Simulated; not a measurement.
# Geometry relaxation, with input and output: InPt3 (part 1 of 2)

System: InPt3 (Pm-3m, 4 atoms in the cell).
Method: DFT, PBE, PAW with the program's default frozen-core files, scalar-relativistic, no spin polarisation.

The structure derives from an entry of the Crystallography Open Database. It belongs to a series of runs on one base structure; here: cell and atoms relaxed, PAW files. Figures and captions count atoms from 1; the log counts them from 0 in places.

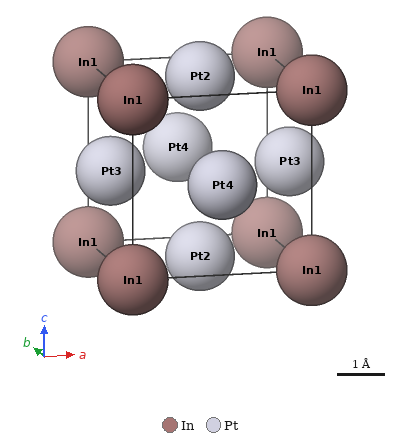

The input geometry (spheres-only view of the cell of the calculation, seen slightly off an axis; atoms are numbered from 1 in the order of the input).

The input
```yaml
crystal:
  lattice:
    - [3.988, 0.0, 0.0]
    - [0.0, 3.988, 0.0]
    - [0.0, 0.0, 3.988]
  atoms:
    - { symbol: In, position: [0.0, 0.0, 0.0] }
    - { symbol: Pt, position: [0.5, 0.5, 0.0] }
    - { symbol: Pt, position: [0.0, 0.5, 0.5] }
    - { symbol: Pt, position: [0.5, 0.0, 0.5] }
kpoints:
  mp_grid: { grid: [9, 9, 9] }
scf:
  occupations: { method: fermi_dirac, width: 0.05 }
hamiltonian:
  xc: pbe
  pseudopotentials: { kind: paw }
output:
  forces: true
  stress: true
relax:
  f_tol: 0.005
  max_steps: 50
  cell: {}
```

Hardware: 1 thread of Intel Xeon (Sapphire Rapids), 64 GiB of memory available, shared host.

Command:
```bash
dft run input.yaml --threads 1 --pin off --max-ram 3072MiB --backend cpu --events-out ev --progress --plain --runs-dir out
```

The program's output
```
Engine: dft, x86_64-unknown-linux-gnu
Pseudopotentials: kind: paw
Pseudopotential: In, paw, valence charge 13, recommended cutoff 420 eV (normal), In.paw
Pseudopotential: Pt, paw, valence charge 18, recommended cutoff 420 eV (normal), Pt.paw
Functional definition: PBE
  parameter kappa = 0.804
  parameter beta = 0.06672455060314922
  exchange = pbe_x(kappa = kappa, mu = beta*pi^2/3)
  correlation = pbe_c(beta = beta)
Crystal: 4 atoms, lattice volume = 63.426 Å³
Basis set: ecut = 420 eV, 1237 PW (Γ), exchange–correlation on 54×54×54 points (8 copies of the dense FFT grid, shifted against one another)
Bands: 41, of which v1, the nominal top of the filled ones, is band 34 counted from 1 (33 counted from 0)
Symmetry: 48 space group operations
Space group: Pm-3m (ITA 221), of the structure as read, at distance tolerance 4.0e-5 Å
k-points: 35 of 729
Non-local potential: In, projectors of the file, l = 0: 2, l = 1: 2, l = 2: 2, l = 3: 2
Non-local potential: Pt, projectors of the file, l = 0: 3, l = 1: 2, l = 2: 2, l = 3: 1
PAW form: soft (Blöchl's): semilocal exchange-correlation on the pseudo side does not see the compensation charge
PAW one-centre angular grid: In, 590 points (default); XC on 64 Gauss nodes
PAW one-centre angular grid: Pt, 590 points (default); XC on 64 Gauss nodes
Initial density: superposition of atomic densities (neutral atoms: chi_scale 0, normalization atom), corrected by the library's trained network
Initial wavefunctions: pseudopotential atomic-orbital guess
Functional: x = pbe(κ = 0.804, μ = 0.2195149727645171), c = pbe(β = 0.06672455060314922)
SCF iter   1: F=—  HF=-43168.231321 eV  |F-HF|=—  |Δ(HF+E_count)|=         —  Δρ=4.97e-3  dr2=1.39e-2  ethr=1.77e-3  ⟨swp⟩=6.3  Hψ=5279  notcnv=0  defer=6
preconditioner: auto → Kerker (q_TF=auto, 2.753 Å⁻¹)  [metal: Δε(μ)=0.009 eV  Ē_g=11.744 eV  σ=0.050 eV  W_gap=0.05  n_scr=26 (ndim 8)  ℏωp=30.6 eV  f_vac=0.000  D(μ)=2.93/eV (n_scr^D=26)]
SCF iter   2: F=—  HF=-43168.231776 eV  |F-HF|=—  |Δ(HF+E_count)|=   4.55e-4  Δρ=2.55e-3  dr2=4.19e-3  ethr=2.08e-5  ⟨swp⟩=2.0  Hψ=2049  notcnv=0  defer=21
SCF iter   3: F=—  HF=-43168.231389 eV  |F-HF|=—  |Δ(HF+E_count)|=   3.86e-4  Δρ=4.26e-4  dr2=1.71e-4  ethr=6.25e-6  ⟨swp⟩=2.1  Hψ=1801  notcnv=0  defer=21
SCF iter   4: F=—  HF=-43168.231361 eV  |F-HF|=—  |Δ(HF+E_count)|=   2.85e-5  Δρ=1.03e-4  dr2=1.34e-5  ethr=2.55e-7  ⟨swp⟩=2.2  Hψ=1776  notcnv=0  defer=21
SCF iter   5: F=—  HF=-43168.231371 eV  |F-HF|=—  |Δ(HF+E_count)|=   9.49e-6  Δρ=2.79e-5  dr2=5.00e-7  ethr=1.99e-8  ⟨swp⟩=2.0  Hψ=1851  notcnv=0  defer=21
SCF iter   6: F=-43168.231370 eV  HF=-43168.231370 eV  |F-HF|=1.20e-8  |Δ(HF+E_count)|=   2.96e-8  Δρ=7.25e-6  dr2=3.45e-8  ethr=1.49e-10  ⟨swp⟩=4.0  Hψ=4670  notcnv=0
SCF 1 converged in 6 iterations: F = -43168.231370 eV  dr2 = 3.45e-8
  greatest PAW one-centre occupation: 1.000 electrons in one spin orbital (limit 2), on the Pt atom at site 3 (counted from 0), in its partial waves of l = 0
relax step   1: F+E_penalty+E_count = -43168.23137046 eV  Δ(F+E_penalty+E_count) = +0.000e0 eV  max|allowed force component| = 5.400e-29 eV/Å  Δτ_max = 0.0000 Å  P = +10.151 GPa  Ω = 63.426 Å³  (6 SCF iters, dr2 threshold 1.00e-7 eV, accepted)
Crystal: 4 atoms, lattice volume = 72.520 Å³
Basis set: ecut = 420 eV, 1365 PW (Γ), exchange–correlation on 54×54×54 points (8 copies of the dense FFT grid, shifted against one another)
Initial density: handed on by an earlier stage of this run
Initial wavefunctions: those handed on with the density
iter 1 solved again at ethr=3.56e-4 eV; its pass at ethr=3.10e-3 eV (dr2=2.38e-1 eV) is discarded
SCF iter   1: F=—  HF=-43168.081435 eV  |F-HF|=—  |Δ(HF+E_count)|=         —  Δρ=1.55e-2  dr2=2.39e-1  ethr=3.56e-4  ⟨swp⟩=1.7  Hψ=7587  notcnv=0
preconditioner: auto → Kerker (q_TF=auto, 2.693 Å⁻¹)  [metal: Δε(μ)=0.018 eV  Ē_g=10.586 eV  σ=0.050 eV  W_gap=0.09  n_scr=26 (ndim 8)  ℏωp=28.6 eV  f_vac=0.000  D(μ)=3.65/eV (n_scr^D=32)]
SCF iter   2: F=—  HF=-43168.045284 eV  |F-HF|=—  |Δ(HF+E_count)|=   3.62e-2  Δρ=8.11e-3  dr2=7.27e-2  ethr=3.56e-4  ⟨swp⟩=2.0  Hψ=1669  notcnv=0
SCF iter   3: F=—  HF=-43168.031141 eV  |F-HF|=—  |Δ(HF+E_count)|=   1.41e-2  Δρ=1.44e-3  dr2=2.62e-3  ethr=1.08e-4  ⟨swp⟩=2.3  Hψ=2168  notcnv=0
SCF iter   4: F=—  HF=-43168.030510 eV  |F-HF|=—  |Δ(HF+E_count)|=   6.30e-4  Δρ=3.68e-4  dr2=2.07e-4  ethr=3.90e-6  ⟨swp⟩=1.5  Hψ=1806  notcnv=0  defer=1
SCF iter   5: F=—  HF=-43168.030445 eV  |F-HF|=—  |Δ(HF+E_count)|=   6.55e-5  Δρ=1.27e-4  dr2=1.61e-5  ethr=3.09e-7  ⟨swp⟩=2.1  Hψ=1833  notcnv=0  defer=1
SCF iter   6: F=—  HF=-43168.030441 eV  |F-HF|=—  |Δ(HF+E_count)|=   3.62e-6  Δρ=3.88e-5  dr2=1.06e-6  ethr=2.40e-8  ⟨swp⟩=2.1  Hψ=2053  notcnv=0  defer=1
SCF iter   7: F=-43168.030441 eV  HF=-43168.030441 eV  |F-HF|=8.47e-9  |Δ(HF+E_count)|=   3.67e-8  Δρ=8.17e-6  dr2=4.72e-8  ethr=5.97e-10  ⟨swp⟩=4.0  Hψ=4449  notcnv=0
SCF 2 converged in 7 iterations: F = -43168.030441 eV  dr2 = 4.72e-8
relax step   2: F+E_penalty+E_count = -43168.03044115 eV  Δ(F+E_penalty+E_count) = +2.009e-1 eV  max|allowed force component| = 5.759e-29 eV/Å  Δτ_max = 0.0000 Å  P = -13.555 GPa  Ω = 72.520 Å³  energy of the carried Pulay correction = -4.894e-3 eV  (7 SCF iters, dr2 threshold 4.00e-7 eV, rejected (line search))
Crystal: 4 atoms, lattice volume = 67.025 Å³
Basis set: ecut = 420 eV, 1357 PW (Γ), exchange–correlation on 54×54×54 points (8 copies of the dense FFT grid, shifted against one another)
iter 1 solved again at ethr=1.05e-4 eV; its pass at ethr=3.10e-3 eV (dr2=7.04e-2 eV) is discarded
SCF iter   1: F=—  HF=-43168.331612 eV  |F-HF|=—  |Δ(HF+E_count)|=         —  Δρ=9.13e-3  dr2=7.22e-2  ethr=1.05e-4  ⟨swp⟩=1.9  Hψ=6427  notcnv=0
preconditioner: auto → Kerker (q_TF=auto, 2.728 Å⁻¹)  [metal: Δε(μ)=0.026 eV  Ē_g=11.253 eV  σ=0.050 eV  W_gap=0.13  n_scr=26 (ndim 8)  ℏωp=29.7 eV  f_vac=0.000  D(μ)=3.15/eV (n_scr^D=26)]
SCF iter   2: F=—  HF=-43168.319869 eV  |F-HF|=—  |Δ(HF+E_count)|=   1.17e-2  Δρ=4.74e-3  dr2=2.13e-2  ethr=1.05e-4  ⟨swp⟩=1.7  Hψ=1500  notcnv=0
SCF iter   3: F=—  HF=-43168.315490 eV  |F-HF|=—  |Δ(HF+E_count)|=   4.38e-3  Δρ=8.38e-4  dr2=6.55e-4  ethr=3.19e-5  ⟨swp⟩=2.0  Hψ=1970  notcnv=0
SCF iter   4: F=—  HF=-43168.315324 eV  |F-HF|=—  |Δ(HF+E_count)|=   1.65e-4  Δρ=2.04e-4  dr2=5.42e-5  ethr=9.77e-7  ⟨swp⟩=2.6  Hψ=2336  notcnv=0
SCF iter   5: F=—  HF=-43168.315325 eV  |F-HF|=—  |Δ(HF+E_count)|=   9.55e-7  Δρ=6.83e-5  dr2=4.33e-6  ethr=8.09e-8  ⟨swp⟩=2.2  Hψ=1887  notcnv=0
SCF iter   6: F=—  HF=-43168.315325 eV  |F-HF|=—  |Δ(HF+E_count)|=   2.85e-7  Δρ=2.07e-5  dr2=2.75e-7  ethr=6.47e-9  ⟨swp⟩=2.1  Hψ=2107  notcnv=0
SCF iter   7: F=—  HF=-43168.315325 eV  |F-HF|=—  |Δ(HF+E_count)|=   2.44e-8  Δρ=4.74e-6  dr2=1.43e-8  ethr=4.11e-10  ⟨swp⟩=2.0  Hψ=1941  notcnv=0
SCF iter   8: F=—  HF=-43168.315325 eV  |F-HF|=—  |Δ(HF+E_count)|=  8.44e-10  Δρ=1.10e-6  dr2=9.19e-10  ethr=2.14e-11  ⟨swp⟩=2.3  Hψ=2088  notcnv=0
SCF iter   9: F=-43168.315325 eV  HF=-43168.315325 eV  |F-HF|=0.00e0  |Δ(HF+E_count)|=  7.28e-12  Δρ=2.08e-7  dr2=2.59e-11  ethr=1.00e-12  ⟨swp⟩=3.3  Hψ=5731  notcnv=0
SCF 3 converged in 9 iterations: F = -43168.315325 eV  dr2 = 2.59e-11
relax step   3: F+E_penalty+E_count = -43168.31532498 eV  Δ(F+E_penalty+E_count) = -8.395e-2 eV  max|allowed force component| = 1.242e-29 eV/Å  Δτ_max = 0.0000 Å  P = -1.807 GPa  Ω = 67.025 Å³  energy of the carried Pulay correction = -2.018e-3 eV  (9 SCF iters, accepted)
Crystal: 4 atoms, lattice volume = 66.405 Å³
Basis set: ecut = 420 eV, 1309 PW (Γ), exchange–correlation on 54×54×54 points (8 copies of the dense FFT grid, shifted against one another)
iter 1 solved again at ethr=1.28e-6 eV; its pass at ethr=3.10e-3 eV (dr2=8.58e-4 eV) is discarded
SCF iter   1: F=—  HF=-43168.319446 eV  |F-HF|=—  |Δ(HF+E_count)|=         —  Δρ=1.01e-3  dr2=8.83e-4  ethr=1.28e-6  ⟨swp⟩=2.0  Hψ=6305  notcnv=0
preconditioner: auto → Kerker (q_TF=auto, 2.732 Å⁻¹)  [metal: Δε(μ)=0.017 eV  Ē_g=11.323 eV  σ=0.050 eV  W_gap=0.08  n_scr=26 (ndim 8)  ℏωp=29.9 eV  f_vac=0.000  D(μ)=3.29/eV (n_scr^D=26)]
SCF iter   2: F=—  HF=-43168.319310 eV  |F-HF|=—  |Δ(HF+E_count)|=   1.36e-4  Δρ=5.26e-4  dr2=2.61e-4  ethr=1.28e-6  ⟨swp⟩=1.0  Hψ=1435  notcnv=0
SCF iter   3: F=—  HF=-43168.319260 eV  |F-HF|=—  |Δ(HF+E_count)|=   5.03e-5  Δρ=9.50e-5  dr2=1.26e-5  ethr=3.89e-7  ⟨swp⟩=1.9  Hψ=1701  notcnv=0
SCF iter   4: F=—  HF=-43168.319257 eV  |F-HF|=—  |Δ(HF+E_count)|=   3.43e-6  Δρ=2.80e-5  dr2=7.94e-7  ethr=1.88e-8  ⟨swp⟩=2.1  Hψ=1779  notcnv=0
iter 5 did not close the SCF: its close was put off for the readings that it lacked (scf_convergence_deferred on its scf_iter line)
SCF iter   5: F=-43168.319256 eV  HF=-43168.319256 eV  |F-HF|=7.55e-9  |Δ(HF+E_count)|=   2.31e-7  Δρ=5.42e-6  dr2=2.23e-8  ethr=1.19e-9  ⟨swp⟩=2.0  Hψ=1816  notcnv=0
SCF iter   6: F=-43168.319256 eV  HF=-43168.319256 eV  |F-HF|=3.86e-10  |Δ(HF+E_count)|=   1.56e-9  Δρ=1.59e-6  dr2=1.45e-9  ethr=3.33e-11  ⟨swp⟩=1.7  Hψ=3894  notcnv=0
SCF 4 converged in 6 iterations: F = -43168.319256 eV  dr2 = 1.45e-9
  greatest PAW one-centre occupation: 1.000 electrons in one spin orbital (limit 2), on the Pt atom at site 2 (counted from 0), in its partial waves of l = 0
relax step   4: F+E_penalty+E_count = -43168.31925643 eV  Δ(F+E_penalty+E_count) = -3.931e-3 eV  max|allowed force component| = 1.225e-28 eV/Å  Δτ_max = 0.0000 Å  P = -0.033 GPa  Ω = 66.405 Å³  energy of the carried Pulay correction = -1.679e-3 eV  (6 SCF iters, dr2 threshold 4.00e-7 eV, accepted)
Basis set: ecut = 420 eV, 1309 PW (Γ), exchange–correlation on 60×60×60 points (8 copies of the dense FFT grid, shifted against one another)
Initial wavefunctions: pseudopotential atomic-orbital guess (no wavefunctions were taken with the density)
iter 1 solved again at ethr=1.59e-8 eV; its pass at ethr=3.10e-3 eV (dr2=1.06e-5 eV) is discarded
SCF iter   1: F=—  HF=-43168.320755 eV  |F-HF|=—  |Δ(HF+E_count)|=         —  Δρ=1.34e-4  dr2=1.60e-6  ethr=1.59e-8  ⟨swp⟩=4.3  Hψ=9576  notcnv=0
preconditioner: auto → Kerker (q_TF=auto, 2.732 Å⁻¹)  [metal: Δε(μ)=0.019 eV  Ē_g=11.322 eV  σ=0.050 eV  W_gap=0.10  n_scr=26 (ndim 8)  ℏωp=29.9 eV  f_vac=0.000  D(μ)=3.31/eV (n_scr^D=26)]
SCF iter   2: F=—  HF=-43168.320754 eV  |F-HF|=—  |Δ(HF+E_count)|=   1.24e-6  Δρ=6.85e-5  dr2=3.89e-7  ethr=2.39e-9  ⟨swp⟩=2.0  Hψ=1610  notcnv=0
SCF iter   3: F=—  HF=-43168.320757 eV  |F-HF|=—  |Δ(HF+E_count)|=   2.44e-6  Δρ=8.91e-6  dr2=1.65e-8  ethr=5.81e-10  ⟨swp⟩=2.0  Hψ=2079  notcnv=0
SCF iter   4: F=—  HF=-43168.320757 eV  |F-HF|=—  |Δ(HF+E_count)|=   2.43e-8  Δρ=9.21e-7  dr2=7.28e-10  ethr=2.47e-11  ⟨swp⟩=2.0  Hψ=1899  notcnv=0
SCF iter   5: F=—  HF=-43168.320757 eV  |F-HF|=—  |Δ(HF+E_count)|=  1.02e-10  Δρ=2.30e-7  dr2=4.93e-11  ethr=1.09e-12  ⟨swp⟩=2.0  Hψ=2027  notcnv=0
SCF iter   6: F=-43168.320757 eV  HF=-43168.320757 eV  |F-HF|=0.00e0  |Δ(HF+E_count)|=  7.28e-12  Δρ=6.16e-8  dr2=2.84e-12  ethr=1.00e-12  ⟨swp⟩=4.0  Hψ=4443  notcnv=0
SCF 5 converged in 6 iterations: F = -43168.320757 eV  dr2 = 2.84e-12
relax step   5: F+E_penalty+E_count = -43168.32075664 eV  Δ(F+E_penalty+E_count) = -1.500e-3 eV  max|allowed force component| = 1.720e-28 eV/Å  Δτ_max = 0.0000 Å  P = -0.051 GPa  Ω = 66.405 Å³  stress off target by 5.10e-2 GPa  SCF on the basis re-selected at this cell (its energy is not comparable with the rows above)  (6 SCF iters)
basis re-selected at this cell: Δ(F+E_penalty+E_count) = -1.500e-3 eV, ΔP = -0.018 GPa vs the last step (what re-selecting the basis moved, of the pressure what is left beyond the Pulay correction that the steps carried, after the strain that the cell walked since its last selection, with what the two solves' SCF thresholds leave and, on support functions, any second-order correction that the steps lacked; it is no measure of the basis error at this ecutwfc). The dense FFT grid was sized anew with the basis: this SCF ran on 30×30×30 points, the steps before it on 27×27×27, so part of this shift can come from that change (see relax.cell in the input reference). This SCF's stress stands 5.10e-2 GPa from its target on what of the cell is left free (relax.cell.stress_tol is 5.00e-2 GPa) and its largest allowed force component is 1.72e-28 eV/Å (relax.f_tol is 5.00e-3 eV/Å): not within both, so this SCF does not close the relaxation
Crystal: 4 atoms, lattice volume = 66.388 Å³
iter 1 solved again at ethr=9.42e-10 eV; its pass at ethr=3.10e-3 eV (dr2=6.31e-7 eV) is discarded
```

Cost: the run behind this (4 atoms in its input) took 22 s on one thread of Intel Xeon Platinum 8488C (Sapphire Rapids). The machine was shared, and the program was a development build.
